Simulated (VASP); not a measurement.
# Atoms in FeSb₂

FeSb₂ in the orthorhombic space group Pnnm, with a = 5.738 Å, b = 6.376 Å and c = 3.097 Å. The picture shows the structure after relaxing cell and atoms with LDA in VASP.

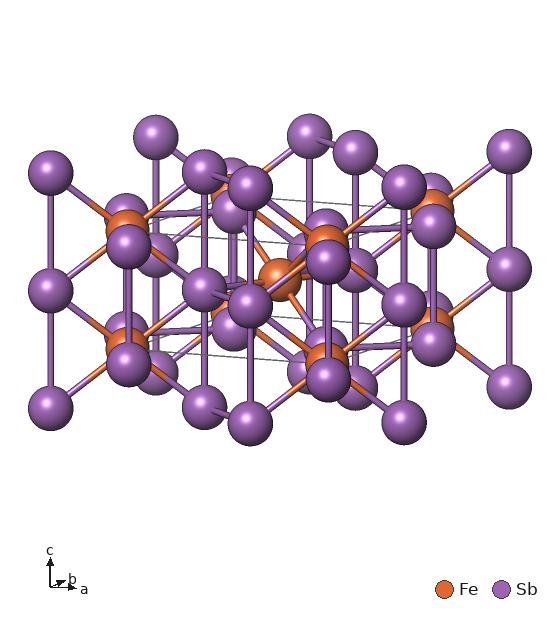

Atoms beyond the cell are drawn where they complete the neighbours of those inside.

**By how many Sb atoms is Fe surrounded, and in which shape?** Six Sb, at the corners of a distorted octahedron, 2.51–2.53 Å away.

**And seen from Sb: to which atoms is it bound?** To three Fe and three Sb.

Run time: 2.4 min on 8 MPI ranks of Intel Xeon 6975P-C (Granite Rapids), shared host (VASP, cell relaxation, LDA, spin-polarised, FeSb2, 6 atoms, k-mesh 4×4×6, cutoff 450 eV).
